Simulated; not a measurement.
# The substitutional impurity Nb_Si in SiC (F-43m) at charge 0, part 2 of 2

Wanted: the geometry of Nb_Si at charge 0 in SiC (F-43m), and the states that it brings. We take a cell of 54 host atoms with 1 Si taken out and 1 Nb put in.

Plane-wave PAW DFT, r2SCAN; relaxation and single points of a defect supercell.

So far: Starting point; Geometry, r2SCAN.

## Step 2: Geometry, r2SCAN (continued)

Level of this step: plane-wave PAW DFT, r2SCAN; relaxation of all atoms of a defect supercell; PAW set soft_1.

Relaxation path:

| step | energy less that of the first step (eV) | largest force component (eV/Å) |
| --- | --- | --- |
| 1 | 0.0000 | 4.8774 |
| 2 | -3.1061 | 1.2459 |
| 3 | -3.6343 | 0.1638 |
| 4 | -3.6340 | 0.2073 |
| 5 | -3.6392 | 0.0300 |
| 6 | -3.6397 | 0.0086 |

Relaxation step 4 was tried and not accepted.

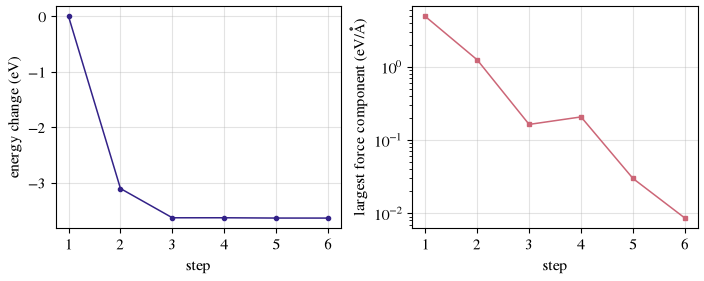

Energy and largest force along the relaxation.

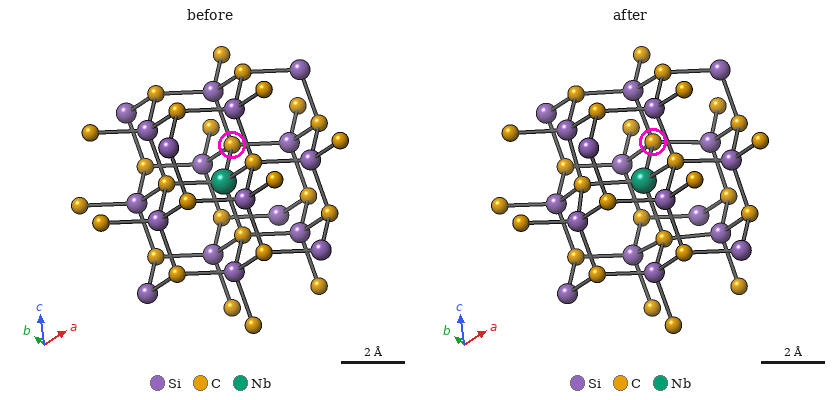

Before and after: the atoms that start within 5 Å of the centre. C36, which moves most, is ringed if it is among them.

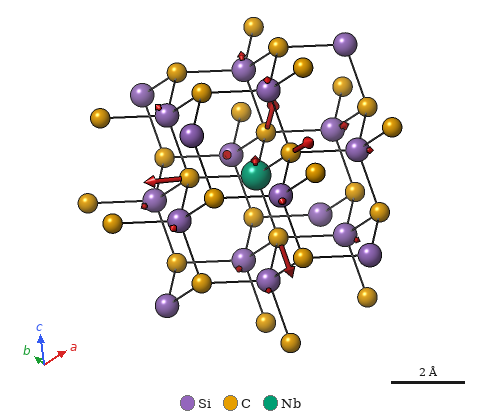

Displacements in the relaxation from the typed sites near the centre, exaggerated; the longest in the cell stands for 0.17 Å.

The atoms that moved most (Å, from the sites as typed, ahead of the random displacement):

| atom | dx | dy | dz | length |
| --- | --- | --- | --- | --- |
| C36 | 0.093 | 0.094 | 0.101 | 0.166 |
| C18 | 0.071 | -0.085 | -0.085 | 0.140 |
| C30 | -0.084 | 0.071 | -0.084 | 0.139 |
| C34 | -0.074 | -0.074 | 0.073 | 0.128 |
| Nb35 | 0.029 | 0.026 | 0.010 | 0.040 |
| Si53 | -0.008 | 0.025 | 0.027 | 0.037 |
| Si23 | 0.025 | -0.007 | 0.027 | 0.037 |
| Si31 | 0.024 | 0.025 | -0.003 | 0.035 |

The largest force component ends at 0.0086 eV/Å, within the tolerance of 0.02 eV/Å. The energy fell by 3.64 eV, counted from the randomly displaced start.

Neighbours of Nb35 at the end:

| atom | distance (Å) |
| --- | --- |
| C36 | 2.015 |
| C18 | 2.031 |
| C30 | 2.032 |
| C34 | 2.041 |
| Si31 | 3.077 |
| Si23 | 3.090 |
| Si53 | 3.092 |
| Si13 | 3.095 |
| Si25 | 3.097 |
| Si5 | 3.104 |
| Si47 | 3.107 |
| Si21 | 3.116 |
| Si51 | 3.117 |
| Si17 | 3.135 |
| Si29 | 3.135 |
| Si33 | 3.139 |

## Step 3: Single point on the relaxed structure

This run also reports how far each state near the gap is spread, and the spin density at the nuclei.

The input, q0_M1.point/input.yaml:

```yaml
crystal:
  checkpoint: "../q0_M1.relax.run"
  host: checkpoint
basis:
  ecutwfc: 500
  xc_grid: 2
hamiltonian:
  xc: r2scan
  pseudopotentials: { kind: paw, paw: { folder: soft_1 } }
kpoints:
  mp_grid: { grid: [2, 2, 2], shift: [0.5, 0.5, 0.5] }
magnetization:
  spin_polarized: true
  initial_magnetization: 1
  spin_locking: { lock_magnetization: hard }
scf:
  occupations: { method: fixed }
  max_iter: 80
output:
  forces: true
  eigenvalues: true
  charged_corrections:
    epsilon: 7.06
    static_epsilon: 10.43
    defect_position: [0.333333, 0.666667, 0.666667]
  eigenstates: { localisation: true }
  populations: true
  efg: {}
checkpoint:
  read: "../q0_M1.relax.run"
  write: "../q0_M1.point.run"
  compress: false
  write_wavefunctions: false
  write_every: 100000
```

On the command line:

```sh
$ dft run input.yaml --threads 4 --pin off --max-ram 7536MiB --backend cpu --events-out ev --progress --plain --runs-dir out
```

Numbers of over 12 decimals in the logs are rounded to 6 here.

The program printed:

```text
[...]
crystal.checkpoint: the structure is that of <dir>, a `relax` run, at its step 6: its result, under r2scan at a charge of 0 e; 54 atoms read, 0 with a starting moment; crystal.structure_sha256 for this input is
Nb: output.efg is read without spin–orbit coupling, which moves field gradients at and beside such atoms by some per cent and up to a factor of two; PAW files take it under magnetization.noncollinear and magnetization.spin_orbit
[...]
Crystal: 54 atoms, lattice volume = 558.142 Å³
Basis set: ecut = 500 eV, 14163 PW (Γ), exchange–correlation on 144×144×144 points (8 copies of the dense FFT grid, shifted against one another)
Bands: 167, of which v1, the nominal top of the filled ones, is band 113 counted from 1 (112 counted from 0)
Symmetry: 1 space group operations
[...]
k-points: 4 of 8 (time reversal used)
[...]
Stability of the state it starts from, as read at its close in the collinear treatment: not read, because the mixer in use, unlike msr1, does not test its closes by its own steps (another_mixer); its run was given moments
Starting moments: Σ|m| = 1 μB on 54 of 54 sites; this step starts from the density that it was given
[...]
SCF iter   1: F=—  HF=-27987.090054 eV  |F-HF|=—  |Δ(HF+E_count)|=         —  Δρ=5.62e-7 (↑5.22e-7 ↓5.62e-7)  dr2=3.53e-9  dr2_τ=4.18e-11  dr2_m=1.17e-11  M=1.000 μB ∫|m|=1.065 μB  β_m=1.20  ethr=4.96e-12  ⟨swp⟩=3.1  Hψ=3153  notcnv=0
[...]
SCF iter   2: F=-27987.090054 eV  HF=-27987.090054 eV  |F-HF|=1.27e-9  |Δ(HF+E_count)|=   1.08e-9  Δρ=4.12e-7 (↑3.84e-7 ↓4.12e-7)  dr2=1.90e-9  dr2_τ=2.28e-11  dr2_m=5.32e-12  M=1.000 μB ∫|m|=1.065 μB  ethr=1.57e-12  ⟨swp⟩=2.0  Hψ=2230  notcnv=0
SCF 1 converged in 2 iterations: F = -27987.090054 eV  dr2 = 1.90e-9
[...]
this state was not tested for a lower state beside it, because the mixer in use, unlike msr1, does not test its closes by its own steps (another_mixer; see scf.mixing.algorithm and scf.lower_state_search)
SCF converged after 2 iterations
Magnetization: 1.0000 μB (113.0000 up, 112.0000 down)
Absolute magnetization: 1.0672 μB (∫|ρ↑−ρ↓|, with the PAW one-centre terms)
[...]
Per-site moments (μB) at R_I (Å): [(0.00186101, 0.777496), (0.000557618, 0.776609), (0.00194812, 0.777750), [... 51 left out ...]
Free energy (F): -27987.090054 eV
[...]
Internal energy: -27987.090054 eV  (E = F + TS)
E sigma→0 (E₀):  -27987.090054 eV
Fermi energy:    11.743239 (↑ 11.743239, ↓ 9.517689) eV
[...]
--- Forces (eV/Å), atoms counted from 1 ---
  atom   1  Si    -0.00333600    -0.00092935     0.00032858
  atom   2  C      0.00054150    -0.00110353    -0.00085505
  [... 2 atoms left out ...]
  atom   5  Si     0.00089579     0.00020463    -0.00352051
  [... 12 atoms left out ...]
  atom  18  C      0.00350374    -0.00102380     0.00146984
  [... 2 atoms left out ...]
  atom  21  Si     0.00090189    -0.00270534    -0.00084415
  [... 8 atoms left out ...]
  atom  30  C      0.00059723     0.00292384     0.00173772
  [... 2 atoms left out ...]
  atom  33  Si    -0.00502570    -0.00493313     0.00032027
  atom  34  C      0.00829505     0.00805045    -0.00494534
  atom  35  Nb    -0.00861351    -0.00859690     0.00227745
  atom  36  C      0.00247440     0.00366059     0.00099142
  [... 10 atoms left out ...]
  atom  47  Si    -0.00092880     0.00011747    -0.00076559
  [... 3 atoms left out ...]
  atom  51  Si    -0.00410768     0.00229099     0.00135329
  [... 3 atoms left out ...]
  max |Σ_I F_I| component: 9.32e-4 eV/Å
--- PAW observables at the nuclei: V_zz in 10²¹ V/m², potentials from the cell's mean, atoms counted from 1 ---
  [... 8 lines on atoms farther from the defect left out ...]
  atom   5  Si V_zz =    +0.993763   η = 0.9217   by run symmetry: allowed
            electrostatic potential = -1361.856415 V   contact ρ = 12850.589889 e/Å³   contact ρ_s (e/Å³): all electrons +0.047922, valence +0.046612
  [... 24 lines on atoms farther from the defect left out ...]
  atom  18  C  V_zz =    -1.300363   η = 0.1271   by run symmetry: allowed
[...]
atom  21  Si V_zz =    -0.915360   η = 0.8760   by run symmetry: allowed
[...]
atom  30  C  V_zz =    -1.286660   η = 0.1129   by run symmetry: allowed
[...]
atom  33  Si V_zz =    +0.906533   η = 0.7933   by run symmetry: allowed
[...]
atom  34  C  V_zz =    -1.193677   η = 0.0189   by run symmetry: allowed
[...]
atom  35  Nb V_zz =    +2.895686   η = 0.2747   by run symmetry: allowed
[...]
atom  36  C  V_zz =    -1.395874   η = 0.1022   by run symmetry: allowed
[...]
atom  47  Si V_zz =    +0.979279   η = 0.9235   by run symmetry: allowed
[...]
atom  51  Si V_zz =    -0.907552   η = 0.8979   by run symmetry: allowed
[...]
--- Band table (eV; the first three rows and the last of 8) ---
[...]
[... further k-points left out ...]
--- Löwdin populations: 54 sites ---
  site symbol       q [e]    m [muB]
     0     Si      2.9513     0.0107
     1      C      4.9712     0.0025
  [... 2 atoms left out ...]
     4     Si      2.9534     0.0187
  [... 12 atoms left out ...]
    17      C      4.9161     0.0006
  [... 2 atoms left out ...]
    20     Si      2.9577     0.0262
  [... 8 atoms left out ...]
    29      C      4.9159     0.0005
  [... 2 atoms left out ...]
    32     Si      2.9482     0.0171
    33      C      4.9137    -0.0012
    34     Nb     11.9854     0.3647
    35      C      4.9179    -0.0003
  [... 10 atoms left out ...]
    46     Si      2.9532     0.0187
  [... 3 atoms left out ...]
    50     Si      2.9569     0.0253
  [... 3 atoms left out ...]
  spilling = 0.009993 (of n_electrons = 225.000000)
```

It took 54 s on 4 threads of Arm Neoverse V1, shared host; peak memory 2.8 GiB; 3.5 min of CPU time.

From eigenstates.tsv, first k-point; energies on the run's zero. The participation number counts the atoms that a state is spread over, of 54; bands count from 0.

| spin | band | energy (eV) | occupation | participation | largest share on | share |
| --- | --- | --- | --- | --- | --- | --- |
| down | 106 | 8.822 | 1.00 | 37.2 | C52 | 0.04 |
| down | 107 | 9.002 | 1.00 | 37.5 | C36 | 0.07 |
| down | 108 | 9.047 | 1.00 | 40.3 | C32 | 0.06 |
| down | 109 | 9.055 | 1.00 | 39.8 | C54 | 0.05 |
| down | 110 | 9.517 | 1.00 | 36.0 | C38 | 0.04 |
| down | 111 | 9.518 | 1.00 | 36.0 | C10 | 0.04 |
| down | 112 | 12.100 | 0.00 | 4.2 | Nb35 | 0.47 |
| down | 113 | 12.234 | 0.00 | 5.1 | Nb35 | 0.43 |
| down | 114 | 12.431 | 0.00 | 37.2 | Nb35 | 0.09 |
| down | 115 | 12.653 | 0.00 | 41.8 | Nb35 | 0.08 |
| down | 116 | 12.677 | 0.00 | 37.0 | Nb35 | 0.10 |
| up | 107 | 8.981 | 1.00 | 39.1 | C36 | 0.06 |
| up | 108 | 9.037 | 1.00 | 40.5 | C32 | 0.06 |
| up | 109 | 9.037 | 1.00 | 40.3 | C54 | 0.05 |
| up | 110 | 9.509 | 1.00 | 35.8 | C10 | 0.04 |
| up | 111 | 9.509 | 1.00 | 35.9 | C38 | 0.04 |
| up | 112 | 11.743 | 1.00 | 3.8 | Nb35 | 0.50 |
| up | 113 | 11.901 | 0.00 | 4.0 | Nb35 | 0.49 |
| up | 114 | 12.338 | 0.00 | 34.6 | Nb35 | 0.10 |
| up | 115 | 12.573 | 0.00 | 43.4 | Nb35 | 0.07 |
| up | 116 | 12.575 | 0.00 | 42.0 | Nb35 | 0.08 |
| up | 117 | 13.007 | 0.00 | 40.4 | Nb35 | 0.09 |

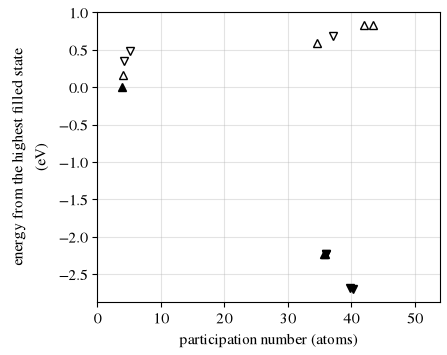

States next to the filling edge at the first k-point: energy against spread. Filled marks are occupied, open marks empty; triangles up and down are the spins.

Under r2SCAN at the first k-point of a 2×2×2 shifted mesh, the highest filled state is spin up, spread over 4 of 54 atoms, and the lowest empty one, 0.16 eV above it, is spin up, spread over 4 of 54 atoms.

Löwdin populations of the atoms near the centre, and their excess over far atoms of the same element, which can also hold differences between inequivalent host sites (the log counts sites from 0):

```csv
atom,distance from the centre (Å),electrons,excess
Nb35,0.04,11.985,-
C34,2.01,4.914,-0.057
C18,2.03,4.916,-0.054
C30,2.03,4.916,-0.055
C36,2.05,4.918,-0.053
Si33,3.10,2.948,-0.001
Si21,3.10,2.958,0.008
Si51,3.10,2.957,0.007
```

The largest moments in the atoms' spheres: Nb35 0.16, Si21 0.01, Si51 0.01, Si25 0.01, C54 0.01, Si13 0.01 μB.

Isotropic hyperfine couplings from the contact spin densities (Fermi contact term with core polarisation, no dipolar part), the largest:

```csv
atom,isotope,distance from the centre (Å),contact spin density (e/Å³),A (MHz)
Nb35,93Nb,0.04,-0.637,-103.5
C20,13C,4.75,0.201,33.5
C50,13C,4.75,0.194,32.2
Si21,29Si,3.10,0.223,-29.4
Si51,29Si,3.10,0.207,-27.3
Si25,29Si,3.11,0.194,-25.6
C54,13C,4.74,0.145,24.2
C24,13C,4.74,0.142,23.7
C42,13C,4.75,0.140,23.3
Si13,29Si,3.11,0.174,-23.0
```

From the caveats of place-levels on the r2SCAN run of this state at a 2×2×2 shifted mesh, each cut to its opening words:

- charge 0 (1 μB): a band-filling correction moves a carrier to the host's band edge, which changes its energy by -0.038 eV
- charge 0 (1 μB): flagged: stability check not made

## Step 4: What came out

- charge: 0
- total moment: 1.00 μB, locked in the input
- energy gained in the first finished relaxation of this state as set up: 3.64 eV, from the randomly displaced start
- largest displacement from the ideal sites: 0.17 Å
- neighbours of Nb35: C 2.02, C 2.03, C 2.03, C 2.04, Si 3.08, Si 3.09, Si 3.09, Si 3.10, Si 3.10, Si 3.10, Si 3.11, Si 3.12, Si 3.12, Si 3.13 Å
- move of Nb35 off its site: 0.04 Å
- highest filled state at the first k-point: spin up, spread over 4 of 54 atoms
- lowest empty state at the first k-point: 0.16 eV above it, spin up, spread over 4 of 54 atoms

In words: At charge 0 the cell relaxes by 3.64 eV from its start (a figure that depends in part on that start) in its first finished relaxation; after the last one (r2SCAN) atoms stand up to 0.17 Å from the ideal sites; at the first k-point the highest filled state is spread over 4 of 54 atoms and the lowest empty one lies 0.16 eV above it. place-levels (r2SCAN) holds charge 0 at 1 μB, and puts (+1/0) at 1.76 eV (with band filling) (no change of the lowest state) and (0/−1) at 1.71 eV (with band filling) (no change of the lowest state) above the valence top, with a gap of 1.71 eV. The energy fell by 3.640 eV from the randomly displaced start; against the sites as typed, C36 ends farthest off, by 0.17 Å. Under r2SCAN at a 2×2×2 shifted mesh, the place-levels run that reads this state adds a band-filling term of -0.04 eV, which it does where it finds carriers beyond a band edge of the host. What this leaves open: r2SCAN makes the gap too small and tends to spread out bound carriers.

[Logs are printed without paths, hosts, clocks, repeated set-up lines and the standing remarks that a program may print on its own settings, such as how far it seeks lower states.]

[Hosts, paths, dates, database ids (printed as entryN), source tags and the programs' standing remarks are cut or masked in the printed files.]

[A defect's name tells the site on which it was built; relaxed atoms can leave that site.]

[For some hosts the program warned that the k-mesh of the response run may be too coarse for force constants and the static dielectric constant; such warnings are not shown here.]
